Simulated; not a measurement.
# The hydrogen on a lattice site H_C in SiC (P6_3mc) at charge +3, part 2 of 2

How does the lattice of SiC (P6_3mc) respond to H_C at charge +3, and which states lie at the filling edge? The model is a cell of 108 host atoms with 1 C taken out and 1 H put in.

Plane-wave PAW DFT, r2SCAN; relaxation and single points of a defect supercell at fixed charge in a uniform background.

So far: The starting structure; Geometry, r2SCAN.

## (2) Geometry, r2SCAN (continued)

Level of this step: plane-wave PAW DFT, r2SCAN; relaxation of all atoms of a defect supercell at fixed charge in a uniform background; PAW set soft_1.

Relaxation path:

```csv
step,energy less that of the first step (eV),largest force component (eV/Å)
1,0.0000,3.2193
2,-4.3836,1.8455
3,-5.5878,0.3848
4,-5.6511,0.2740
5,-5.6674,0.1916
6,-5.6909,0.2468
7,-5.7111,0.2334
8,-5.7271,0.1170
9,-5.7290,0.1009
10,-5.7326,0.0211
11,-5.7327,0.0227
12,-5.7328,0.0057
```

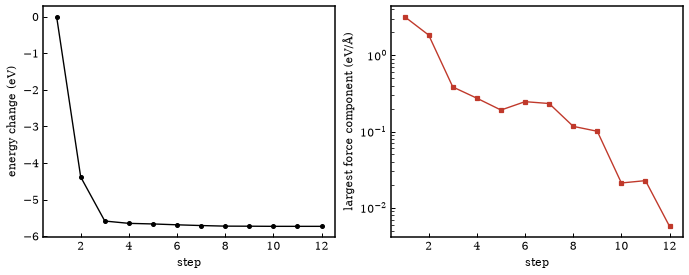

Energy and largest force along the relaxation.

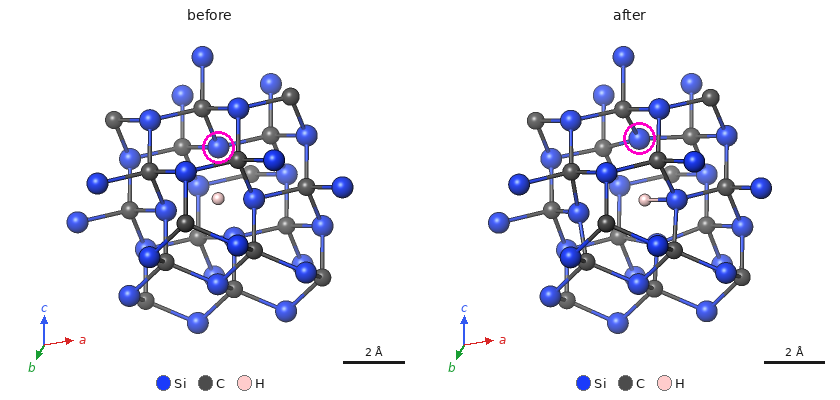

Before and after: the atoms that start within 5 Å of the centre. Si51, which moves most, is ringed if it is among them.

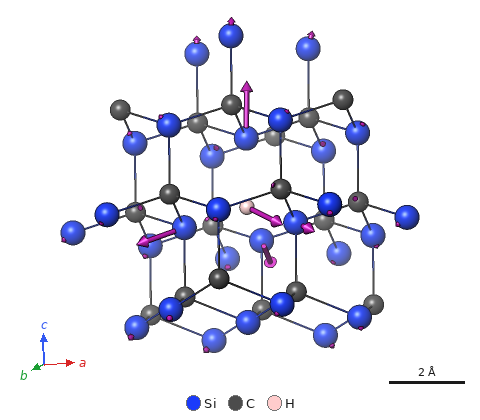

Displacements in the relaxation from the typed sites near the centre, exaggerated, the mean shift taken out; the longest in the cell stands for 0.34 Å.

The atoms that moved most (Å, from the sites as typed, ahead of the random displacement, the mean shift of all atoms taken out):

```csv
atom,dx,dy,dz,length
Si51,0.007,-0.005,0.337,0.337
H59,0.258,-0.141,-0.146,0.329
Si53,-0.252,-0.145,-0.111,0.311
Si101,-0.001,0.287,-0.111,0.308
Si89,0.102,-0.057,-0.057,0.130
Si37,0.006,-0.013,0.060,0.061
Si85,0.014,0.002,0.059,0.061
Si49,0.000,0.000,0.060,0.060
```

The largest force component ends at 0.0057 eV/Å, within the tolerance of 0.02 eV/Å. The energy fell by 5.73 eV, counted from the randomly displaced start.

Neighbours of H59 at the end:

```csv
atom,distance (Å)
Si89,1.689
Si101,2.300
Si53,2.314
Si51,2.388
C92,2.796
C95,2.817
C47,2.823
Si50,3.036
C104,3.077
C56,3.084
C107,3.087
```

## (3) Levels and charges at this geometry

Defect states can disperse in a cell of this size, so the energy is taken again at a 2×2×2 shifted mesh, on the relaxed structure. This run also reports how far each state near the gap is spread.

The sampling is now a 2×2×2 shifted mesh.

qp3.point/input.yaml

```yaml
crystal:
  checkpoint: "../qp3.relax.run"
  host: checkpoint
total_charge: 3
basis:
  ecutwfc: 500
  xc_grid: 2
hamiltonian:
  xc: r2scan
  pseudopotentials: { kind: paw, paw: { folder: soft_1 } }
kpoints:
  mp_grid: { grid: [2, 2, 2], shift: [0.5, 0.5, 0.5] }
scf:
  occupations: { method: fermi_dirac, width: 0.01 }
  max_iter: 100
output:
  forces: true
  eigenvalues: true
  charged_corrections:
    epsilon: [7.09, 7.09, 7.35]
    static_epsilon: [10.43, 10.43, 10.95]
    defect_position: [0.555556, 0.444444, 0.541528]
  eigenstates: { localisation: true }
  populations: true
checkpoint:
  read: "../qp3.relax.run"
  write: "../qp3.point.run"
  compress: false
  write_wavefunctions: false
  write_every: 100000
```

Started as:

```
dft run input.yaml --threads 4 --pin off --max-ram 15073MiB --backend cpu --events-out ev --progress --plain --runs-dir out
```

Numbers of over 12 decimals in the logs are rounded to 6 here.

What it wrote:

```text
[...]
crystal.checkpoint: the structure is that of <dir>, a `relax` run, at its step 12: its result, under r2scan at a charge of 3 e; 108 atoms read, 0 with a starting moment; crystal.structure_sha256 for this input is
[...]
Crystal: 108 atoms, lattice volume = 1116.095 Å³
Basis set: ecut = 500 eV, 28399 PW (Γ), exchange–correlation on 144×144×240 points (8 copies of the dense FFT grid, shifted against one another)
Bands: 321, of which v1, the nominal top of the filled ones, is band 213 counted from 1 (212 counted from 0)
Symmetry: 1 space group operations
[...]
k-points: 4 of 8 (time reversal used)
[...]
SCF iter   6: F=-47922.973704 eV  HF=-47922.973704 eV  |F-HF|=1.19e-8  |Δ(HF+E_count)|=   7.08e-7  Δρ=2.77e-6  dr2=9.61e-8  dr2_τ=7.38e-9  ethr=2.35e-11  ⟨swp⟩=9.2  Hψ=6725  notcnv=0
SCF 1 converged in 6 iterations: F = -47922.973704 eV  dr2 = 9.61e-8
[...]
SCF converged after 6 iterations
Free energy (F): -47922.973704 eV
[...]
Internal energy: -47922.973704 eV  (E = F + TS)
E sigma→0 (E₀):  -47922.973704 eV
Fermi energy:    10.118411 eV
[...]
--- Forces (eV/Å), atoms counted from 1 ---
  atom   1  Si     0.04752684    -0.02749068     0.04236126
  atom   2  Si    -0.04778968     0.03755112     0.01313027
  [... 8 atoms left out ...]
  atom  11  C      0.05072100    -0.05140153     0.05421117
  [... 11 atoms left out ...]
  atom  23  C     -0.09179753    -0.05692127    -0.02892266
  [... 23 atoms left out ...]
  atom  47  C     -0.01085666     0.05227888    -0.03526516
  [... 3 atoms left out ...]
  atom  51  Si     0.04295922    -0.02603237     0.05067752
  [... 1 atom left out ...]
  atom  53  Si     0.06054955     0.14155922    -0.01650009
  [... 5 atoms left out ...]
  atom  59  H     -0.10921861     0.05875235     0.00269714
  [... 11 atoms left out ...]
  atom  71  C     -0.00048424     0.08818279    -0.01631628
  [... 17 atoms left out ...]
  atom  89  Si     0.13676202    -0.08119798    -0.00031201
  [... 5 atoms left out ...]
  atom  95  C     -0.05549454    -0.02754874    -0.03896283
  [... 5 atoms left out ...]
  atom 101  Si    -0.08342381    -0.11622149    -0.02498799
  [... 7 atoms left out ...]
  max |Σ_I F_I| component: 4.06e-2 eV/Å
[...]
F Makov-Payne    = n/a  (the rows are of the electrons' constant alone; dft place-levels tells what screens the charge)
[...]
--- Band table (eV) ---
[...]
[... further k-points left out ...]
--- Löwdin populations: 108 sites ---
  site symbol       q [e]
     0     Si      2.9105
     1     Si      2.9120
  [... 8 atoms left out ...]
    10      C      4.9440
  [... 11 atoms left out ...]
    22      C      4.9376
  [... 23 atoms left out ...]
    46      C      4.9389
  [... 3 atoms left out ...]
    50     Si      2.9170
  [... 1 atom left out ...]
    52     Si      2.9098
  [... 5 atoms left out ...]
    58      H      1.1600
  [... 11 atoms left out ...]
    70      C      4.9378
  [... 17 atoms left out ...]
    88     Si      3.0005
  [... 5 atoms left out ...]
    94      C      4.9390
  [... 5 atoms left out ...]
   100     Si      2.9108
  [... 7 atoms left out ...]
  spilling = 0.010122 (of n_electrons = 426.000000)
```

Run time: 2.7 min. Hardware: 4 threads of Arm Neoverse V2, shared host; peak memory 7.9 GiB; 11 min of CPU time.

Under r2SCAN at a 2×2×2 shifted mesh the largest force component on this structure is 0.14 eV/Å, so it isn't at rest in these settings.

From eigenstates.tsv, first k-point; energies on the run's zero. The participation number counts the atoms that a state is spread over, of 108; bands count from 0.

```csv
spin,band,energy (eV),occupation,participation,largest share on,share
both,207,8.673,2.00,62.7,C79,0.03
both,208,8.745,2.00,54.2,C58,0.04
both,209,8.846,2.00,59.1,C96,0.04
both,210,8.922,2.00,58.7,C24,0.05
both,211,8.980,2.00,55.4,C36,0.04
both,212,9.146,2.00,52.9,C12,0.04
both,213,10.890,0.00,13.4,Si53,0.15
both,214,11.069,0.00,16.0,H59,0.14
both,215,11.504,0.00,12.3,Si51,0.23
both,216,12.067,0.00,56.8,Si89,0.05
both,217,12.328,0.00,96.5,H59,0.02
```

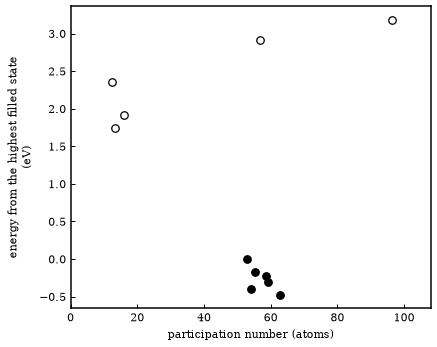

States next to the filling edge at the first k-point: energy against spread. Filled marks are occupied, open marks empty.

Under r2SCAN at the first k-point of a 2×2×2 shifted mesh, the highest filled state is spread over 53 of 108 atoms, and the lowest empty one, 1.74 eV above it, is spread over 13 of 108 atoms.

Valence electrons by atom (Löwdin), nearest atoms first, with the excess over far atoms of the same element, which can also hold differences between inequivalent host sites (the log counts sites from 0):

```csv
atom,distance from the centre (Å),electrons,excess
H59,0.33,1.160,-
Si89,2.02,3.001,0.080
Si53,2.19,2.910,-0.011
Si101,2.20,2.911,-0.010
Si51,2.22,2.917,-0.004
C23,3.07,4.938,-0.026
C47,3.07,4.939,-0.024
C71,3.07,4.938,-0.026
```

From the caveats of place-levels on the r2SCAN run of this state at a 2×2×2 shifted mesh, each cut to its opening words:

- charge +3: it parts from the run at its places by a charge that spreads by about 1.7 Å along one vector (1.4 Å or more is wide), by its potential at epsilon [7.09, 7.09, [...]

## (4) Summary of results

```
charge                                                                 : +3
total moment                                                           : none, the run has no spin polarisation
energy gained in the first finished relaxation of this state as set up : 5.73 eV, from the randomly displaced start
largest displacement from the ideal sites                              : 0.34 Å
neighbours of H59                                                      : Si 1.69, Si 2.30, Si 2.31, Si 2.39, C 2.80, C 2.82, C 2.82 Å
move of H59 off its site                                               : 0.33 Å
highest filled state at the first k-point                              : spread over 53 of 108 atoms
lowest empty state at the first k-point                                : 1.74 eV above it, spread over 13 of 108 atoms
```

**Reading.** At charge +3 the cell relaxes by 5.73 eV from its start (a figure that depends in part on that start) in its first finished relaxation; after the last one (r2SCAN) atoms stand up to 0.34 Å from the ideal sites; at the first k-point the highest filled state is spread over 53 of 108 atoms and the lowest empty one lies 1.74 eV above it. place-levels (r2SCAN) holds charge +3 at 0 μB, and puts (+4/+3) at 0.00 eV (with band filling) and (+3/+2) at 0.47 eV (no change of the lowest state) above the valence top, with a gap of 2.37 eV. The energy fell by 5.733 eV from the randomly displaced start; against the sites as typed, Si51 ends farthest off, by 0.34 Å, once the mean shift is taken out. Against a neutral run at the same places, place-levels reads the difference in charge as wide (1.71 Å where it is widest against the cell, wide from 1.39 Å); the carrier so read can be that of either run. What this leaves open: r2SCAN makes the gap too small and tends to spread out bound carriers; force components of up to 0.14 eV/Å remain in a run at the final settings.

[Logs are printed without paths, hosts, clocks, repeated set-up lines and the standing remarks that a program may print on its own settings, such as how far it seeks lower states.]

[Hosts, paths, dates, database ids (printed as entryN), source tags and the programs' standing remarks are cut or masked in the printed files.]

[A defect's name tells the site on which it was built; relaxed atoms can leave that site.]

[For some hosts the program warned that the k-mesh of the response run may be too coarse for force constants and the static dielectric constant; such warnings are not shown here.]
